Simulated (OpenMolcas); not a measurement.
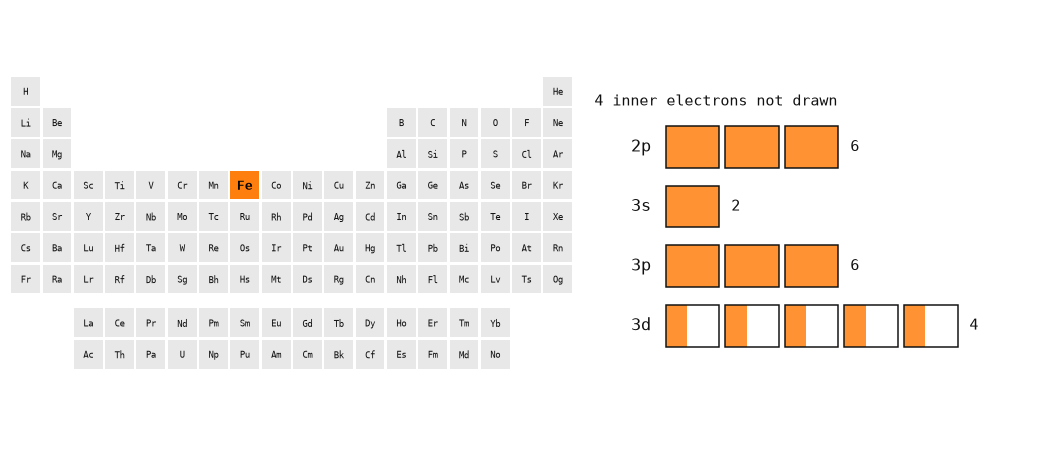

Fig. 1: Left, the place of iron in the periodic table; right, the outer shells of the leading configuration of the lowest level: a box for each of the 2l + 1 orbitals, shaded by the share of the shell that is filled, with the electron count at the right.

**Multiconfigurational calculation for Fe⁴⁺ (part 1 of 2)**

System: Fe⁴⁺, among 5 point charges of −2.6 e at 1.66 Å, trigonal bipyramid (D3h), axial distortion 1.19, whose field is part of the energies.
Method: state-averaged CASSCF, active space 4 electrons in the shell 3d, basis ANO-RCC-VTZP, DKH2 scalar Hamiltonian, spin-orbit coupling by RASSI with atomic mean-field integrals (OpenMolcas).

**Results in brief**

| quantity | value |
| --- | --- |
| outcome | converged |
| energy of the lowest spin-free term | −1283.03215 hartree |
| energy of the lowest spin-orbit level | −1283.03493 hartree |
| largest spread among components of a term | 0.0 cm⁻¹ |
| hardware | 1 thread of Arm Neoverse V2, 24 GiB of memory available, shared host |
| wall time | 22 s |

**Notes**

Without dynamic correlation the splittings between terms come out too large, often by 20 to 50 %. Limits: point charges lack covalency, field too small at true ligand charges; small active space favours high spin, ground spin may be wrong.

**The input**
```
&GATEWAY
Coord
1

Fe 0.0 0.0 0.0
Basis=ANO-RCC-VTZP
Group=NoSym
NoMove
AngMom=0.0 0.0 0.0
AMFI
XField
5 Angstrom 0
1.660000 0.000000 0.000000 -2.600000
-0.830000 1.437602 0.000000 -2.600000
-0.830000 -1.437602 0.000000 -2.600000
0.000000 0.000000 1.975400 -2.600000
0.000000 0.000000 -1.975400 -2.600000
&SEWARD
&RASSCF
FileOrb=start.orb
Symmetry=1
Spin=5
nActEl=4 0 0
Inactive=9
Ras2=5
CIRoot=5 5 1
SDav=5
CIMx=300
Iter=120 100
PrWF=0.3
OrbListing=Nothing
MaxOrb=0
SupSym
1
15 10 11 12 13 14 27 28 29 30 31 32 33 34 35 36
>>> COPY $Project.JobIph JOB001
&RASSCF
FileOrb=start.orb
Symmetry=1
Spin=3
nActEl=4 0 0
Inactive=9
Ras2=5
CIRoot=45 45 1
SDav=45
CIMx=300
Iter=120 100
PrWF=0.3
OrbListing=Nothing
MaxOrb=0
SupSym
1
15 10 11 12 13 14 27 28 29 30 31 32 33 34 35 36
>>> COPY $Project.JobIph JOB002
&RASSCF
FileOrb=start.orb
Symmetry=1
Spin=1
nActEl=4 0 0
Inactive=9
Ras2=5
CIRoot=50 50 1
SDav=50
CIMx=300
Iter=120 100
PrWF=0.3
OrbListing=Nothing
MaxOrb=0
SupSym
1
15 10 11 12 13 14 27 28 29 30 31 32 33 34 35 36
>>> COPY $Project.JobIph JOB003
&RASSI
NrOfJobIphs=3 5 45 50
1 2 3 4 5
1 2 3 4 5 6 7 8 9 10 11 12 13 14 15 16 17 18 19 20 21 22 23 24 25 26 27
28 29 30 31 32 33 34 35 36 37 38 39 40 41 42 43 44 45
1 2 3 4 5 6 7 8 9 10 11 12 13 14 15 16 17 18 19 20 21 22 23 24 25 26 27
28 29 30 31 32 33 34 35 36 37 38 39 40 41 42 43 44 45 46 47 48 49 50
IphNames
JOB001
JOB002
JOB003
EJob
SpinOrbit
DIPRint=1.0
SOCoupling=1000.0
Subsets=2
Property=9
'ANGMOM' 1 'ANGMOM' 2 'ANGMOM' 3 'MLTPL  1' 1 'MLTPL  1' 2 'MLTPL  1' 3
'AMFI' 1 'AMFI' 2 'AMFI' 3
SOProperty=3
'ANGMOM' 1 'ANGMOM' 2 'ANGMOM' 3
```

The file start.orb holds starting orbitals from an earlier step. A driver script formed the levels outside the program, from RASSI's spin-orbit matrix and the active-space energies, averaged over the components of each term or state.

Launched with:
```bash
OMP_NUM_THREADS=1 MOLCAS_MEM=1689 MOLCAS_PROJECT=a pymolcas a.inp > a.log  # once for each step of the input, in one work folder
```

**Output (extracts)**
```
--- SEWARD ---
Basis set label: FE.ANO-RCC...6S5P3D2F1G.

      Electronic valence basis set:
      ------------------
      Associated Effective Charge  26.000000 au
      Associated Actual Charge     26.000000 au
      Nuclear Model: Point charge

      Shell  nPrim  nBasis  Cartesian Spherical Contaminant
         s      21       6        X
         p      15       5        X
         d      10       3                 X
         f       6       2                 X
         g       4       1                 X
                  Relativistic Douglas-Kroll-Hess integrals:
                    - DKH order of Hamiltonian: 2
                    - DKH order of Properties : 0
                  Atomic mean-field integrals
--- RASSCF ---
Wave function specifications:
      -----------------------------

      Number of closed shell electrons          18
      Number of electrons in active shells       4
      Max number of holes in RAS1 space          0
      Max nr of electrons in RAS3 space          0
      Number of inactive orbitals                9
      Number of active orbitals                  5
      Number of secondary orbitals              45
      Spin quantum number                      2.0
      State symmetry                             1
Orbital specifications:
      -----------------------

      Symmetry species                           1
                                                 a
      Frozen orbitals                            0
      Inactive orbitals                          9
      Active orbitals                            5
      RAS1 orbitals                              0
      RAS2 orbitals                              5
      RAS3 orbitals                              0
      Secondary orbitals                        45
      Deleted orbitals                           0
      Number of basis functions                 59
      Number of CSFs                             5
      Number of root(s) required                 5
      Iter CI   SX   CI       RASSCF       Energy    max ROT     max BLB   max BLB  Level Ln srch  Step   QN
          iter iter root      energy       change     param      element    value   shift minimum  type update
 Nr of preliminary CI iterations:   1
      Total energies have been shifted. Add                -1000.00 au
        1   1   10    0  -282.44957725    0.00E+00  -2.35E-01*   8  22 1 -6.57E-01*  0.00   0.00    SX    NO
        2   1   13    0  -282.98694444   -5.37E-01*  6.46E-02    9  23 1  2.69E-01*  0.00   0.00    SX    NO
        3   1   12    0  -283.01496588   -2.80E-02*  4.27E-02    8  22 1 -7.87E-02*  0.00   0.00    SX    NO
        4   1   12    0  -283.02088523   -5.92E-03* -2.37E-02    9  23 1  4.47E-02*  0.00   0.00    SX    NO
        5   1   11    0  -283.02224730   -1.36E-03*  8.97E-03    9  23 1 -2.06E-02*  0.00   0.65    QN   YES
        6   1    9    0  -283.02284438   -5.97E-04* -8.68E-04    8  22 1 -1.68E-03*  0.00   1.04    QN   YES
        7   1    9    0  -283.02284664   -2.26E-06* -4.18E-04    9  23 1  6.41E-04*  0.00   0.69    QN   YES
        8   1    6    0  -283.02284733   -6.89E-07* -4.49E-05   11  33 1  3.58E-05   0.00   0.97    QN   YES
        9   1    6    0  -283.02284733   -3.09E-09  -1.32E-05   11  33 1 -1.23E-05   0.00   0.72    QN   YES
      Convergence after  9 iterations
       10   1    6    0  -283.02284733   -7.21E-10  -1.32E-05   10  32 1 -2.29E-06   0.00   0.72    QN   YES
      Natural orbitals and occupation numbers for root  1
      sym 1:   0.000000   1.000000   1.000000   1.000000   1.000000
      Natural orbitals and occupation numbers for root  2
      sym 1:   1.000000   1.000000   1.000000   1.000000   0.000000
      Natural orbitals and occupation numbers for root  3
      sym 1:   1.000000   1.000000  -0.000000   1.000000   1.000000
::    RASSCF root number  1 Total energy:  -1283.03215046
::    RASSCF root number  2 Total energy:  -1283.03215045
::    RASSCF root number  3 Total energy:  -1283.02581925
::    RASSCF root number  4 Total energy:  -1283.01205826
::    RASSCF root number  5 Total energy:  -1283.01205826
--- RASSCF ---
Wave function specifications:
      -----------------------------

      Number of closed shell electrons          18
      Number of electrons in active shells       4
      Max number of holes in RAS1 space          0
      Max nr of electrons in RAS3 space          0
      Number of inactive orbitals                9
      Number of active orbitals                  5
      Number of secondary orbitals              45
      Spin quantum number                      1.0
      State symmetry                             1
Orbital specifications:
      -----------------------

      Symmetry species                           1
                                                 a
      Frozen orbitals                            0
      Inactive orbitals                          9
      Active orbitals                            5
      RAS1 orbitals                              0
      RAS2 orbitals                              5
      RAS3 orbitals                              0
      Secondary orbitals                        45
      Deleted orbitals                           0
      Number of basis functions                 59
      Number of CSFs                            45
      Number of root(s) required                45
      Iter CI   SX   CI       RASSCF       Energy    max ROT     max BLB   max BLB  Level Ln srch  Step   QN
          iter iter root      energy       change     param      element    value   shift minimum  type update
 Nr of preliminary CI iterations:   1
      Total energies have been shifted. Add                -1000.00 au
        1   1    8    0  -282.83612054    0.00E+00   1.44E-02   13  30 1 -1.69E-02*  0.00   0.00    SX    NO
        2   1   11    0  -282.83704657   -9.26E-04* -6.26E-03    7  23 1 -1.66E-02*  0.00   0.00    SX    NO
        3   1   10    0  -282.83716855   -1.22E-04* -3.76E-03    7  23 1  6.10E-03*  0.00   0.00    SX    NO
        4   1   10    0  -282.83719753   -2.90E-05* -2.10E-03    7  23 1 -3.33E-03*  0.00   0.00    SX    NO
        5   1    8    0  -282.83720516   -7.64E-06*  7.83E-04    7  23 1  1.63E-03*  0.00   0.66    QN   YES
        6   1    7    0  -282.83720802   -2.85E-06* -4.13E-05   13  35 1  2.99E-05   0.00   1.00    QN   YES
        7   1    6    0  -282.83720802   -1.79E-09  -1.42E-05   13  35 1 -1.58E-05   0.00   0.66    QN   YES
      Convergence after  7 iterations
        8   1    6    0  -282.83720802   -6.84E-10  -1.42E-05   12  34 1  2.20E-07   0.00   0.66    QN   YES
      Natural orbitals and occupation numbers for root  1
      sym 1:   1.342075   0.600676   0.114496   1.342076   0.600677
      Natural orbitals and occupation numbers for root  2
      sym 1:   1.342076   0.600676   0.114496   1.342075   0.600677
      Natural orbitals and occupation numbers for root  3
      sym 1:   0.489717   1.442667   0.224101   1.218738   0.624778
::    RASSCF root number  1 Total energy:  -1282.91615029
::    RASSCF root number  2 Total energy:  -1282.91615029
::    RASSCF root number  3 Total energy:  -1282.91170848
::    RASSCF root number  4 Total energy:  -1282.91170848
::    RASSCF root number  5 Total energy:  -1282.90771924
::    RASSCF root number  6 Total energy:  -1282.90771924
::    RASSCF root number  7 Total energy:  -1282.90659765
::    RASSCF root number  8 Total energy:  -1282.90659765
::    RASSCF root number  9 Total energy:  -1282.90544195
::    RASSCF root number 10 Total energy:  -1282.89122020
::    RASSCF root number 11 Total energy:  -1282.89017127
::    RASSCF root number 12 Total energy:  -1282.89017127
::    RASSCF root number 13 Total energy:  -1282.89002520
::    RASSCF root number 14 Total energy:  -1282.89002520
::    RASSCF root number 15 Total energy:  -1282.88772283
::    RASSCF root number 16 Total energy:  -1282.88772283
::    RASSCF root number 17 Total energy:  -1282.87837452
::    RASSCF root number 18 Total energy:  -1282.87837452
::    RASSCF root number 19 Total energy:  -1282.87676993
::    RASSCF root number 20 Total energy:  -1282.87676993
::    RASSCF root number 21 Total energy:  -1282.87650051
::    RASSCF root number 22 Total energy:  -1282.87566840
::    RASSCF root number 23 Total energy:  -1282.87566840
::    RASSCF root number 24 Total energy:  -1282.86913570
::    RASSCF root number 25 Total energy:  -1282.86913570
::    RASSCF root number 26 Total energy:  -1282.86771767
::    RASSCF root number 27 Total energy:  -1282.86568729
::    RASSCF root number 28 Total energy:  -1282.86568728
::    RASSCF root number 29 Total energy:  -1282.86024692
::    RASSCF root number 30 Total energy:  -1282.86024692
--- RASSCF ---
Wave function specifications:
      -----------------------------

      Number of closed shell electrons          18
      Number of electrons in active shells       4
      Max number of holes in RAS1 space          0
      Max nr of electrons in RAS3 space          0
      Number of inactive orbitals                9
      Number of active orbitals                  5
      Number of secondary orbitals              45
      Spin quantum number                      0.0
      State symmetry                             1
Orbital specifications:
      -----------------------

      Symmetry species                           1
                                                 a
      Frozen orbitals                            0
      Inactive orbitals                          9
      Active orbitals                            5
      RAS1 orbitals                              0
      RAS2 orbitals                              5
      RAS3 orbitals                              0
      Secondary orbitals                        45
      Deleted orbitals                           0
      Number of basis functions                 59
      Number of CSFs                            50
      Number of root(s) required                50
      Iter CI   SX   CI       RASSCF       Energy    max ROT     max BLB   max BLB  Level Ln srch  Step   QN
          iter iter root      energy       change     param      element    value   shift minimum  type update
 Nr of preliminary CI iterations:   1
      Total energies have been shifted. Add                -1000.00 au
        1   1    8    0  -282.74493025    0.00E+00   6.09E-03   14  31 1 -7.23E-03*  0.00   0.00    SX    NO
        2   1   10    0  -282.74516003   -2.30E-04* -2.49E-03    7  23 1 -8.26E-03*  0.00   0.00    SX    NO
        3   1   10    0  -282.74519026   -3.02E-05*  1.41E-03    7  23 1  3.07E-03*  0.00   0.00    SX    NO
        4   1    8    0  -282.74519742   -7.16E-06* -7.30E-04    7  23 1 -1.68E-03*  0.00   0.00    SX    NO
        5   1    8    0  -282.74519925   -1.83E-06* -2.55E-04    7  23 1  8.30E-04*  0.00   0.66    QN   YES
        6   1    5    0  -282.74519989   -6.37E-07* -4.65E-06   13  35 1  3.39E-06   0.00   1.00    QN   YES
        7   1    4    0  -282.74519989   -5.82E-11  -1.46E-06    8  21 1 -1.50E-06   0.00   0.69    QN   YES
      Convergence after  7 iterations
        8   1    4    0  -282.74519989   -2.30E-11  -1.46E-06    3  23 1 -8.79E-08   0.00   0.69    QN   YES
      Natural orbitals and occupation numbers for root  1
      sym 1:   1.481041   0.190558   0.423680   1.481041   0.423680
      Natural orbitals and occupation numbers for root  2
      sym 1:   1.414992   0.511183   0.095615   1.125315   0.852895
      Natural orbitals and occupation numbers for root  3
      sym 1:   1.414992   0.511183   0.852895   1.125315   0.095615
::    RASSCF root number  1 Total energy:  -1282.86101708
::    RASSCF root number  2 Total energy:  -1282.85610806
::    RASSCF root number  3 Total energy:  -1282.85610806
::    RASSCF root number  4 Total energy:  -1282.85416217
::    RASSCF root number  5 Total energy:  -1282.85416217
::    RASSCF root number  6 Total energy:  -1282.84723535
::    RASSCF root number  7 Total energy:  -1282.84723534
::    RASSCF root number  8 Total energy:  -1282.84470153
::    RASSCF root number  9 Total energy:  -1282.84470153
::    RASSCF root number 10 Total energy:  -1282.84384830
::    RASSCF root number 11 Total energy:  -1282.84384830
::    RASSCF root number 12 Total energy:  -1282.83664282
::    RASSCF root number 13 Total energy:  -1282.83664281
::    RASSCF root number 14 Total energy:  -1282.82991489
::    RASSCF root number 15 Total energy:  -1282.82991489
::    RASSCF root number 16 Total energy:  -1282.82890114
::    RASSCF root number 17 Total energy:  -1282.82890114
::    RASSCF root number 18 Total energy:  -1282.82494292
::    RASSCF root number 19 Total energy:  -1282.82341275
::    RASSCF root number 20 Total energy:  -1282.82341275
::    RASSCF root number 21 Total energy:  -1282.81268571
::    RASSCF root number 22 Total energy:  -1282.81268571
::    RASSCF root number 23 Total energy:  -1282.80189052
::    RASSCF root number 24 Total energy:  -1282.79056437
::    RASSCF root number 25 Total energy:  -1282.78453639
::    RASSCF root number 26 Total energy:  -1282.78453639
::    RASSCF root number 27 Total energy:  -1282.77708909
::    RASSCF root number 28 Total energy:  -1282.77708909
::    RASSCF root number 29 Total energy:  -1282.75640304
::    RASSCF root number 30 Total energy:  -1282.75457480
```

(Continued in part 2.)
